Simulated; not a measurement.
**Migration of Au in Si**

How high is the barrier in Si when interstitial Au hops to an equivalent place? Supercell of 32 sites with charge +1; relaxed ends, then a climbing-image band.

Method: DFT PBE, scalar-relativistic, plane waves, PAW.

## 1. The system as given

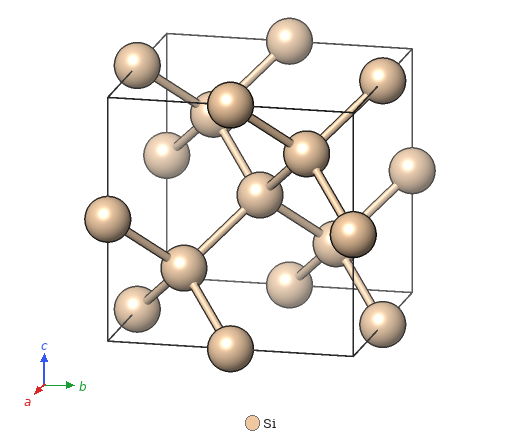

Start, viewed slightly off an axis; silicon light orange. The cell drawn here is the conventional one.

Structure file:

```cif
data_structure
_symmetry_space_group_name_H-M 'P 1'
_symmetry_Int_Tables_number 1
_cell_length_a 3.8493
_cell_length_b 3.8493
_cell_length_c 3.8493
_cell_angle_alpha 60.000
_cell_angle_beta 60.000
_cell_angle_gamma 60.000
_cell_volume 40.33
loop_
_atom_site_label
_atom_site_type_symbol
_atom_site_fract_x
_atom_site_fract_y
_atom_site_fract_z
_atom_site_occupancy
Si1 Si 0.75000 0.75000 0.75000 1
Si2 Si 0.50000 0.50000 0.50000 1
```

The structure comes from the Materials Project (structure only).

## 2. Quick check of gap, pressure and forces

input.yaml

```yaml
crystal:
  lattice:
    - [0.0, 2.72185119, 2.72185119]
    - [2.72185119, 0.0, 2.72185119]
    - [2.72185119, 2.72185119, 0.0]
  atoms:
    - { symbol: Si, position: [0.75, 0.75, 0.75] }
    - { symbol: Si, position: [0.5, 0.5, 0.5] }
basis:
  ecutwfc: 420
kpoints:
  mp_grid: { grid: [6, 6, 6] }
hamiltonian:
  xc: pbe
scf:
  occupations: { method: gaussian, width: 0.1 }
output:
  forces: true
  stress: true
  eigenvalues: true
```

On the command line:

```sh
> dft run input.yaml --threads 4 --pin off --max-ram 10240MiB --backend cpu --events-out ev --progress --plain --runs-dir out
```

Standard output:

```text
[... 29 lines left out ...]
SCF 1 converged in 6 iterations: F = -1271.594045 eV  dr2 = 1.63e-12
SCF converged after 6 iterations
Free energy (F): -1271.594045 eV
Harris-Foulkes:  -1271.594045 eV  (|F-HF|=1.82e-12)
Internal energy: -1271.594045 eV  (E = F + TS)
E sigma→0 (E₀):  -1271.594045 eV
Fermi energy:    6.515569 eV
--- Per-component energies (eV) ---
  E_band       = 8.967043
  E_kinetic    = 80.715014
  E_local      = -55.345528  (includes V_loc(G=0)·N_el)
  E_nonlocal   = 51.908520
  E_hartree    = 15.060539
  E_xc         = -110.337584
  E_vxc        = -93.440099  (∫ρ·V_xc dr)
  E_paw        = -1025.609057  (= ΣΔE_a)
  E_vpaw       = -4.991959  (= ΣTr[D̂ρ^β])
  E_aug_tail   = 0.000012  (compensation charges beyond the density's cutoff)
  E_ewald      = -227.985960
  E_smearing   = -0.000000  (= −TS)
  E_closure    = 0.000000  (closes the sum)
  Σ components = -1271.594045   (vs F -1271.594045, Δ=0.00e0)
--- Forces (eV/Å), atoms counted from 1 ---
  atom   1  Si     0.00000000     0.00000000    -0.00000000
  atom   2  Si    -0.00000000    -0.00000000    -0.00000000
  max |Σ_I F_I| component: 1.85e-17 eV/Å
--- Stress (GPa, compression-positive) ---
        1.405458       0.000000      -0.000000
        0.000000       1.405458      -0.000000
       -0.000000      -0.000000       1.405458
  P = ⅓ Tr σ = 1.4055 GPa (14.055 kbar)
--- Band table (eV; the first three rows and the last of 16) ---
  k-point 0: bands = ["-5.7515", "6.1624", "6.1624", "6.1624", "8.7170", "8.7170", "8.7170", "9.4446"]
  k-point 1: bands = ["-5.3924", "3.7862", "5.7145", "5.7145", "8.4864", "9.3608", "9.3608", "11.5520"]
  k-point 2: bands = ["-4.3836", "0.8487", "5.1669", "5.1669", "7.8969", "9.6623", "9.6623", "13.9963"]
  k-point 15: bands = ["-1.5149", "-1.5149", "2.5448", "2.5448", "8.9080", "8.9080", "12.8946", "12.8946"]
```

Wall time 0.56 s (4 threads of Arm Neoverse V2, shared host); peak memory 0.26 GiB.

The probe gives pressure 1.4 GPa, largest force 0.00 eV/Å, gap on this mesh 0.72 eV. The gap decides the next run's mesh: 8×8×8 points and a smearing of 0.02 eV.

## 3. Full relaxation

input.yaml: that of step 2 with these lines changed.

```diff
@@ -11,3 +11,3 @@
 kpoints:
-  mp_grid: { grid: [6, 6, 6] }
+  mp_grid: { grid: [8, 8, 8] }
 hamiltonian:
@@ -15,3 +15,3 @@
 scf:
-  occupations: { method: gaussian, width: 0.1 }
+  occupations: { method: gaussian, width: 0.02 }
 output:
@@ -20 +20,6 @@
   eigenvalues: true
+relax:
+  adjacent_minimum: "off"
+  f_tol: 0.005
+  max_steps: 80
+  cell: { stress_tol: 0.05 }
```

On the command line:

```sh
> dft run input.yaml --threads 4 --pin off --max-ram 10240MiB --backend cpu --events-out ev --progress --plain --runs-dir out
```

Standard output:

```text
Warning: RAYON_NUM_THREADS=4 ignored (pool sized by the plan → 4); use --threads N
Engine: dft, aarch64-unknown-linux-gnu
Pseudopotentials: kind: paw
Pseudopotential: Si, paw, valence charge 4, recommended cutoff 420 eV (normal), Si.paw
Functional definition: PBE
  parameter kappa = 0.804
  parameter beta = 0.06672455060314922
  exchange = pbe_x(kappa = kappa, mu = beta*pi^2/3)
  correlation = pbe_c(beta = beta)
Crystal: 2 atoms, lattice volume = 40.330 Å³
Basis set: ecut = 420 eV, 749 PW (Γ), exchange–correlation on 54×54×54 points (8 copies of the dense FFT grid, shifted against one another)
Bands: 8, of which v1, the nominal top of the filled ones, is band 4 counted from 1 (3 counted from 0)
Symmetry: 48 space group operations
Space group: Fd-3m (ITA 227), of the structure as read, at distance tolerance 3.4e-5 Å
k-points: 29 of 512
Non-local potential: Si, projectors of the file, l = 0: 2, l = 1: 2, l = 2: 2
PAW form: soft (Blöchl's): semilocal exchange-correlation on the pseudo side does not see the compensation charge
PAW one-centre angular grid: Si, 110 points (default); XC on 64 Gauss nodes
Initial density: superposition of atomic densities (neutral atoms: chi_scale 0, normalization atom), corrected by the library's trained network
Initial wavefunctions: pseudopotential atomic-orbital guess
Functional: x = pbe(κ = 0.804, μ = 0.2195149727645171), c = pbe(β = 0.06672455060314922)
SCF iter   1: F=—  HF=-1271.613622 eV  |F-HF|=—  |Δ(HF+E_count)|=         —  Δρ=1.14e-3  dr2=2.88e-4  ethr=1.77e-3  ⟨swp⟩=6.2  Hψ=2108  notcnv=0
preconditioner: auto → none  [insulator: Δε(μ)=0.625 eV  Ē_g=9.448 eV  σ=0.020 eV  W_gap=1.00  n_scr=8 (ndim 8)  ℏωp=16.5 eV  f_vac=0.000  D(μ)=0.00/eV (n_scr^D=0)  ε∞_Penn≈4.1]
SCF iter   2: F=—  HF=-1271.613993 eV  |F-HF|=—  |Δ(HF+E_count)|=   3.72e-4  Δρ=4.77e-4  dr2=4.71e-5  ethr=3.60e-6  ⟨swp⟩=2.1  Hψ=603  notcnv=0
SCF iter   3: F=—  HF=-1271.614035 eV  |F-HF|=—  |Δ(HF+E_count)|=   4.15e-5  Δρ=9.18e-5  dr2=2.16e-6  ethr=5.89e-7  ⟨swp⟩=2.1  Hψ=349  notcnv=0
SCF iter   4: F=—  HF=-1271.614036 eV  |F-HF|=—  |Δ(HF+E_count)|=   1.30e-6  Δρ=1.99e-5  dr2=1.20e-7  ethr=2.70e-8  ⟨swp⟩=2.0  Hψ=348  notcnv=0
iter 5 did not close the SCF: its close was put off for the readings that it lacked (scf_convergence_deferred on its scf_iter line)
SCF iter   5: F=-1271.614036 eV  HF=-1271.614036 eV  |F-HF|=8.12e-10  |Δ(HF+E_count)|=   2.68e-8  Δρ=2.52e-6  dr2=1.16e-9  ethr=1.50e-9  ⟨swp⟩=2.0  Hψ=348  notcnv=0
SCF iter   6: F=-1271.614036 eV  HF=-1271.614036 eV  |F-HF|=3.87e-12  |Δ(HF+E_count)|=  7.75e-10  Δρ=3.10e-7  dr2=2.45e-11  ethr=1.45e-11  ⟨swp⟩=1.1  Hψ=710  notcnv=0
SCF 1 converged in 6 iterations: F = -1271.614036 eV  dr2 = 2.45e-11
relax step   1: F+E_penalty+E_count = -1271.61403627 eV  Δ(F+E_penalty+E_count) = +0.000e0 eV  max|allowed force component| = 1.388e-17 eV/Å  Δτ_max = 0.0000 Å  P = +1.343 GPa  Ω = 40.330 Å³  (6 SCF iters, dr2 threshold 1.00e-7 eV, accepted)
Crystal: 2 atoms, lattice volume = 40.778 Å³
Basis set: ecut = 420 eV, 821 PW (Γ), exchange–correlation on 54×54×54 points (8 copies of the dense FFT grid, shifted against one another)
Initial density: handed on by an earlier stage of this run
Initial wavefunctions: those handed on with the density
iter 1 solved again at ethr=2.76e-6 eV; its pass at ethr=3.10e-3 eV (dr2=2.21e-4 eV) is discarded
SCF iter   1: F=—  HF=-1271.616352 eV  |F-HF|=—  |Δ(HF+E_count)|=         —  Δρ=6.30e-4  dr2=2.28e-4  ethr=2.76e-6  ⟨swp⟩=2.7  Hψ=2163  notcnv=0
preconditioner: auto → none  [insulator: Δε(μ)=0.638 eV  Ē_g=9.393 eV  σ=0.020 eV  W_gap=1.00  n_scr=8 (ndim 8)  ℏωp=16.4 eV  f_vac=0.000  D(μ)=0.00/eV (n_scr^D=0)  ε∞_Penn≈4.1]
SCF iter   2: F=—  HF=-1271.616293 eV  |F-HF|=—  |Δ(HF+E_count)|=   5.86e-5  Δρ=2.52e-4  dr2=3.25e-5  ethr=2.76e-6  ⟨swp⟩=1.3  Hψ=254  notcnv=0
SCF iter   3: F=—  HF=-1271.616284 eV  |F-HF|=—  |Δ(HF+E_count)|=   9.00e-6  Δρ=2.76e-5  dr2=2.29e-7  ethr=4.06e-7  ⟨swp⟩=2.1  Hψ=348  notcnv=0
SCF iter   4: F=-1271.616284 eV  HF=-1271.616284 eV  |F-HF|=5.56e-9  |Δ(HF+E_count)|=   2.34e-7  Δρ=2.83e-6  dr2=2.47e-9  ethr=2.50e-9  ⟨swp⟩=5.0  Hψ=1232  notcnv=0
SCF 2 converged in 4 iterations: F = -1271.616284 eV  dr2 = 2.47e-9
relax step   2: F+E_penalty+E_count = -1271.61628412 eV  Δ(F+E_penalty+E_count) = -2.248e-3 eV  max|allowed force component| = 5.320e-17 eV/Å  Δτ_max = 0.0000 Å  P = +0.318 GPa  Ω = 40.778 Å³  energy of the carried Pulay correction = -6.220e-5 eV  (4 SCF iters, dr2 threshold 2.00e-7 eV, accepted)
Crystal: 2 atoms, lattice volume = 40.919 Å³
iter 1 solved again at ethr=2.67e-7 eV; its pass at ethr=3.10e-3 eV (dr2=2.14e-5 eV) is discarded
SCF iter   1: F=—  HF=-1271.616418 eV  |F-HF|=—  |Δ(HF+E_count)|=         —  Δρ=1.95e-4  dr2=2.21e-5  ethr=2.67e-7  ⟨swp⟩=2.2  Hψ=2112  notcnv=0
preconditioner: auto → none  [insulator: Δε(μ)=0.647 eV  Ē_g=9.377 eV  σ=0.020 eV  W_gap=1.00  n_scr=8 (ndim 8)  ℏωp=16.4 eV  f_vac=0.000  D(μ)=0.00/eV (n_scr^D=0)  ε∞_Penn≈4.1]
SCF iter   2: F=—  HF=-1271.616408 eV  |F-HF|=—  |Δ(HF+E_count)|=   9.73e-6  Δρ=7.88e-5  dr2=3.20e-6  ethr=2.67e-7  ⟨swp⟩=1.3  Hψ=254  notcnv=0
SCF iter   3: F=-1271.616408 eV  HF=-1271.616408 eV  |F-HF|=2.12e-8  |Δ(HF+E_count)|=   5.00e-7  Δρ=8.73e-6  dr2=2.27e-8  ethr=2.50e-9  ⟨swp⟩=3.2  Hψ=1005  notcnv=0
SCF 3 converged in 3 iterations: F = -1271.616408 eV  dr2 = 2.27e-8
relax step   3: F+E_penalty+E_count = -1271.61640766 eV  Δ(F+E_penalty+E_count) = -1.235e-4 eV  max|allowed force component| = 5.089e-17 eV/Å  Δτ_max = 0.0000 Å  P = +0.007 GPa  Ω = 40.919 Å³  energy of the carried Pulay correction = -8.164e-5 eV  (3 SCF iters, dr2 threshold 2.00e-7 eV, accepted)
Initial wavefunctions: pseudopotential atomic-orbital guess (no wavefunctions were taken with the density)
iter 1 solved again at ethr=1.03e-7 eV; its pass at ethr=3.10e-3 eV (dr2=8.23e-6 eV) is discarded
SCF iter   1: F=—  HF=-1271.616504 eV  |F-HF|=—  |Δ(HF+E_count)|=         —  Δρ=1.30e-5  dr2=2.64e-8  ethr=1.03e-7  ⟨swp⟩=3.0  Hψ=2827  notcnv=0
preconditioner: auto → none  [insulator: Δε(μ)=0.649 eV  Ē_g=9.378 eV  σ=0.020 eV  W_gap=1.00  n_scr=8 (ndim 8)  ℏωp=16.4 eV  f_vac=0.000  D(μ)=0.00/eV (n_scr^D=0)  ε∞_Penn≈4.1]
SCF iter   2: F=—  HF=-1271.616497 eV  |F-HF|=—  |Δ(HF+E_count)|=   6.94e-6  Δρ=6.67e-6  dr2=7.33e-9  ethr=3.30e-10  ⟨swp⟩=2.4  Hψ=350  notcnv=0
SCF iter   3: F=—  HF=-1271.616497 eV  |F-HF|=—  |Δ(HF+E_count)|=   4.26e-8  Δρ=4.49e-7  dr2=5.15e-11  ethr=9.16e-11  ⟨swp⟩=2.0  Hψ=347  notcnv=0
SCF iter   4: F=-1271.616497 eV  HF=-1271.616497 eV  |F-HF|=9.32e-12  |Δ(HF+E_count)|=  3.07e-11  Δρ=1.51e-7  dr2=3.62e-12  ethr=1.00e-12  ⟨swp⟩=5.9  Hψ=918  notcnv=0
SCF 4 converged in 4 iterations: F = -1271.616497 eV  dr2 = 3.62e-12
relax step   4: F+E_penalty+E_count = -1271.61649663 eV  Δ(F+E_penalty+E_count) = -8.897e-5 eV  max|allowed force component| = 4.857e-17 eV/Å  Δτ_max = 0.0000 Å  P = +0.012 GPa  Ω = 40.919 Å³  stress off target by 1.15e-2 GPa  SCF on the basis re-selected at this cell (its energy is not comparable with the rows above)  (4 SCF iters)
basis re-selected at this cell: Δ(F+E_penalty+E_count) = -8.897e-5 eV, ΔP = +0.004 GPa vs the last step (what re-selecting the basis moved, of the pressure what is left beyond the Pulay correction that the steps carried, after the strain that the cell walked since its last selection, with what the two solves' SCF thresholds leave and, on support functions, any second-order correction that the steps lacked; it is no measure of the basis error at this ecutwfc). This SCF's stress stands 1.15e-2 GPa from its target on what of the cell is left free (relax.cell.stress_tol is 5.00e-2 GPa) and its largest allowed force component is 4.86e-17 eV/Å (relax.f_tol is 5.00e-3 eV/Å): within both
SCF converged after 4 iterations
Free energy (F): -1271.616497 eV
Harris-Foulkes:  -1271.616497 eV  (|F-HF|=9.32e-12)
Internal energy: -1271.616497 eV  (E = F + TS)
E sigma→0 (E₀):  -1271.616497 eV
Fermi energy:    6.329239 eV
--- Per-component energies (eV) ---
  E_band       = 8.031159
  E_kinetic    = 80.156527
  E_local      = -56.161367  (includes V_loc(G=0)·N_el)
  E_nonlocal   = 51.743674
  E_hartree    = 15.187325
  E_xc         = -110.122673
  E_vxc        = -93.154806  (∫ρ·V_xc dr)
  E_paw        = -1025.533991  (= ΣΔE_a)
  E_vpaw       = -4.927528  (= ΣTr[D̂ρ^β])
  E_aug_tail   = 0.000013  (compensation charges beyond the density's cutoff)
  E_ewald      = -226.886004
  E_smearing   = -0.000000  (= −TS)
  E_closure    = 0.000000  (closes the sum)
  Σ components = -1271.616497   (vs F -1271.616497, Δ=0.00e0)
--- Forces (eV/Å), atoms counted from 1 ---
  atom   1  Si     0.00000000     0.00000000     0.00000000
  atom   2  Si    -0.00000000    -0.00000000    -0.00000000
  max |Σ_I F_I| component: 2.08e-17 eV/Å
--- Stress (GPa, compression-positive) ---
        0.011541       0.000000      -0.000000
        0.000000       0.011541       0.000000
       -0.000000       0.000000       0.011541
  P = ⅓ Tr σ = 0.0115 GPa (0.115 kbar)
--- Band table (eV; the first three rows and the last of 29) ---
  k-point 0: bands = ["-5.8086", "6.0052", "6.0052", "6.0052", "8.5564", "8.5564", "8.5564", "9.1216"]
  k-point 1: bands = ["-5.6083", "4.4126", "5.7223", "5.7223", "8.4404", "8.9720", "8.9720", "10.5251"]
  k-point 2: bands = ["-5.0242", "2.1175", "5.2593", "5.2593", "7.9566", "9.4903", "9.4903", "12.7442"]
  k-point 28: bands = ["-1.5884", "-1.5884", "2.2449", "2.2449", "10.2743", "10.2743", "10.9285", "10.9285"]
--- Relaxed structure (3 steps of the walk, 3 accepted, 1 SCFs on fresh bases) ---
  F+E_penalty+E_count = -1271.61649663 eV   max|allowed force component| = 4.857e-17 eV/Å   (the final SCF, on the basis selected at the relaxed cell)
  cell:  # Å, volume = 40.9189 Å³
    - [4.84060343125081e-34, 2.735046882091512, 2.735046882091512]
    - [2.735046882091512, 8.088903102221748e-34, 2.735046882091512]
    - [2.735046882091512, 2.735046882091512, -4.904295581662006e-34]
  atoms:
    - { symbol: Si, position: [0.75, 0.75, 0.75] }
    - { symbol: Si, position: [0.49999999999999994, 0.49999999999999994, 0.49999999999999994] }
```

It took 0.96 s on 4 threads of Arm Neoverse V2, shared host; peak memory 0.28 GiB.

Step by step:

```
step  energy from step 1 (eV/cell)  largest force component (eV/Å)  pressure (GPa)  volume (Å³)
   1                        0.0000                          0.0000            1.34        40.33
   2                       -0.0022                          0.0000            0.32        40.78
   3                       -0.0024                          0.0000            0.01        40.92
   4                       -0.0025                          0.0000            0.01        40.92
```

Step 1 is the start. Step 4 repeats the geometry before it on a plane-wave basis chosen anew for that cell, so its energy need not be comparable with the rows above.

Lengths and angles in the start's conventional setting:

|  | before | after | change |
| --- | --- | --- | --- |
| a (Å) | 5.444 | 5.470 | +0.5 % |
| b (Å) | 5.444 | 5.470 | +0.5 % |
| c (Å) | 5.444 | 5.470 | +0.5 % |
| volume (Å³/atom) | 20.16 | 20.46 | +1.5 % |
| shortest distance (Å) | 2.357 | 2.369 | +0.5 % |
| space group (0.01 Å) | Fd-3m | Fd-3m | same |

Forces and stress were held to the start's 48 operations: a distortion of lower symmetry was not tested.

## 4. Variant: symmetry.detect false

input.yaml

```yaml
crystal:
  lattice:
    - [0.0, 2.7350468821, 2.7350468821]
    - [2.7350468821, 0.0, 2.7350468821]
    - [2.7350468821, 2.7350468821, 0.0]
  atoms:
    - { symbol: Si, position: [0.75, 0.75, 0.75] }
    - { symbol: Si, position: [0.5, 0.5, 0.5] }
  symmetry: { detect: false }
basis:
  ecutwfc: 420
kpoints:
  mp_grid: { grid: [8, 8, 8] }
hamiltonian:
  xc: pbe
scf:
  occupations: { method: gaussian, width: 0.02 }
output:
  forces: true
  eigenvalues: true
  stress: true
```

On the command line:

```sh
> dft run input.yaml --threads 4 --pin off --max-ram 10240MiB --backend cpu --events-out ev --progress --plain --runs-dir out
```

Standard output, cut to the lines that bear on the results:

```text
Warning: RAYON_NUM_THREADS=4 ignored (pool sized by the plan → 4); use --threads N
[...]
[... 3 set-up lines as earlier in the session ...]
[...]
Crystal: 2 atoms, lattice volume = 40.919 Å³
Basis set: ecut = 420 eV, 821 PW (Γ), exchange–correlation on 54×54×54 points (8 copies of the dense FFT grid, shifted against one another)
Bands: 8, of which v1, the nominal top of the filled ones, is band 4 counted from 1 (3 counted from 0)
Symmetry: 1 space group operations
k-points: 260 of 512 (time reversal used)
[...]
SCF iter   1: F=—  HF=-1271.616081 eV  |F-HF|=—  |Δ(HF+E_count)|=         —  Δρ=1.25e-3  dr2=4.02e-4  ethr=1.77e-3  ⟨swp⟩=6.3  Hψ=18971  notcnv=0
[...]
SCF iter   6: F=-1271.616497 eV  HF=-1271.616497 eV  |F-HF|=4.80e-11  |Δ(HF+E_count)|=  6.23e-10  Δρ=2.87e-7  dr2=6.31e-11  ethr=4.11e-12  ⟨swp⟩=1.0  Hψ=6240  notcnv=0
[...]
SCF converged after 6 iterations
Free energy (F): -1271.616497 eV
[...]
E sigma→0 (E₀):  -1271.616497 eV
Fermi energy:    6.329239 eV
[...]
--- Forces (eV/Å), atoms counted from 1 ---
  atom   1  Si    -0.00000002     0.00000002    -0.00000003
  atom   2  Si     0.00000015     0.00000009     0.00000004
[...]
--- Stress (GPa, compression-positive) ---
        0.011548      -0.000003      -0.000003
       -0.000003       0.011548      -0.000008
       -0.000003      -0.000008       0.011548
  P = ⅓ Tr σ = 0.0115 GPa (0.115 kbar)
--- Band table (eV; the first three rows and the last of 260) ---
  k-point 0: bands = ["-5.8086", "6.0052", "6.0052", "6.0052", "8.5564", "8.5564", "8.5564", "9.1216"]
[...]
```

Wall time 2 s (4 threads of Arm Neoverse V2, shared host); peak memory 0.4 GiB.

| run | ending | energy change | pressure (GPa) | gap (eV) | force (eV/Å) | cycles | time |
| --- | --- | --- | --- | --- | --- | --- | --- |
| step 3 | converged | 0 | 0.0 | 0.65 | 0.00 | - | 0.96 s |
| variant | converged | 0.0 meV/atom | 0.0 | 0.65 | 0.00 | 6 | 2 s |

The changed use of symmetry doesn't alter the result here (within 0.5 meV/atom).

## 5. The defect cell, relaxed

The supercell's rows are 1 -3 1; -3 1 1; 1 1 -3 in vectors of the relaxed cell. Atom 33 is the Au that will move.

input.yaml

```yaml
crystal:
  lattice:
    - [-5.4700937642, 5.4700937642, -5.4700937642]
    - [5.4700937642, -5.4700937642, -5.4700937642]
    - [-5.4700937642, -5.4700937642, 5.4700937642]
  atoms:
    - { symbol: Si, position: [0.5, 0.0, 0.25] }
    - { symbol: Si, position: [0.25, 0.0, 0.5] }
    - { symbol: Si, position: [0.0, 0.0, 0.75] }
    - { symbol: Si, position: [0.75, 0.75, 0.25] }
    - { symbol: Si, position: [0.75, 0.0, 0.0] }
    - { symbol: Si, position: [0.5, 0.75, 0.5] }
    - { symbol: Si, position: [0.25, 0.75, 0.75] }
    - { symbol: Si, position: [0.0, 0.5, 0.25] }
    - { symbol: Si, position: [0.0, 0.75, 0.0] }
    - { symbol: Si, position: [0.75, 0.5, 0.5] }
    - { symbol: Si, position: [0.5, 0.5, 0.75] }
    - { symbol: Si, position: [0.25, 0.25, 0.25] }
    - { symbol: Si, position: [0.25, 0.5, 0.0] }
    - { symbol: Si, position: [0.0, 0.25, 0.5] }
    - { symbol: Si, position: [0.75, 0.25, 0.75] }
    - { symbol: Si, position: [0.5, 0.25, 0.0] }
    - { symbol: Si, position: [0.75, 0.25, 0.5] }
    - { symbol: Si, position: [0.5, 0.25, 0.75] }
    - { symbol: Si, position: [0.25, 0.25, 0.0] }
    - { symbol: Si, position: [0.0, 0.0, 0.5] }
    - { symbol: Si, position: [0.0, 0.25, 0.25] }
    - { symbol: Si, position: [0.75, 0.0, 0.75] }
    - { symbol: Si, position: [0.5, 0.0, 0.0] }
    - { symbol: Si, position: [0.25, 0.75, 0.5] }
    - { symbol: Si, position: [0.25, 0.0, 0.25] }
    - { symbol: Si, position: [0.0, 0.75, 0.75] }
    - { symbol: Si, position: [0.75, 0.75, 0.0] }
    - { symbol: Si, position: [0.5, 0.5, 0.5] }
    - { symbol: Si, position: [0.5, 0.75, 0.25] }
    - { symbol: Si, position: [0.25, 0.5, 0.75] }
    - { symbol: Si, position: [0.0, 0.5, 0.0] }
    - { symbol: Si, position: [0.75, 0.5, 0.25] }
    - { symbol: Au, position: [-0.0126019475, 0.0031671648, -0.0089547886] }
total_charge: 1
basis:
  ecutwfc: 420
  xc_grid: 2
kpoints:
  mp_grid: { grid: [2, 2, 2], shift: [0.5, 0.5, 0.5] }
hamiltonian:
  xc: pbe
scf:
  occupations: { method: gaussian, width: 0.02 }
output:
  forces: true
  stress: false
  eigenvalues: true
relax:
  adjacent_minimum: "off"
  f_tol: 0.02
  max_steps: 60
```

On the command line:

```sh
> dft run input.yaml --threads 4 --pin off --max-ram 10240MiB --backend cpu --events-out ev --progress --plain --runs-dir out
```

Standard output, cut to the lines that bear on the results:

```text
Warning: RAYON_NUM_THREADS=4 ignored (pool sized by the plan → 4); use --threads N
[...]
[... 2 set-up lines as earlier in the session ...]
Pseudopotential: Au, paw, valence charge 19, recommended cutoff 420 eV (normal), Au.paw
[... 1 set-up line as earlier in the session ...]
[...]
Crystal: 33 atoms, lattice volume = 654.703 Å³
Basis set: ecut = 420 eV, 12839 PW (Γ), exchange–correlation on 128×128×128 points (8 copies of the dense FFT grid, shifted against one another)
Bands: 106, of which v1, the nominal top of the filled ones, is band 73 counted from 1 (72 counted from 0)
[... 1 set-up line as earlier in the session ...]
Space group: P1 (ITA 1), of the structure as read, at distance tolerance 8.7e-5 Å
k-points: 4 of 8 (time reversal used)
[...]
relax step   4: F+E_penalty+E_count = -33499.62815544 eV  Δ(F+E_penalty+E_count) = -6.425e-3 eV  max|allowed force component| = 1.028e-2 eV/Å  Δτ_max = 0.0988 Å  (6 SCF iters, dr2 threshold 1.40e-6 eV, accepted)
[...]
relax step   5: F+E_penalty+E_count = -33499.62815550 eV  Δ(F+E_penalty+E_count) = -5.511e-8 eV  max|allowed force component| = 1.029e-2 eV/Å  Δτ_max = 0.0000 Å  (3 SCF iters, accepted)
SCF converged after 3 iterations
Free energy (F): -33499.628155 eV
[...]
E sigma→0 (E₀):  -33499.628155 eV
Fermi energy:    6.622673 eV
[...]
--- Forces (eV/Å), atoms counted from 1 ---
  atom   1  Si     0.00120956     0.00100446    -0.00146353
  atom   2  Si     0.00119415    -0.00164784     0.00122636
  atom   3  Si     0.00805665     0.00413523    -0.00570024
  atom   4  Si     0.00007816    -0.00157115    -0.00043524
  atom   5  Si     0.00663993    -0.00454131     0.00241749
  atom   6  Si     0.00038340     0.00022551     0.00065142
  atom   7  Si    -0.00014373    -0.00070979    -0.00143351
  atom   8  Si     0.00100148    -0.00007835    -0.00056168
[...]
```

(Part 1 of 2 ends here.)
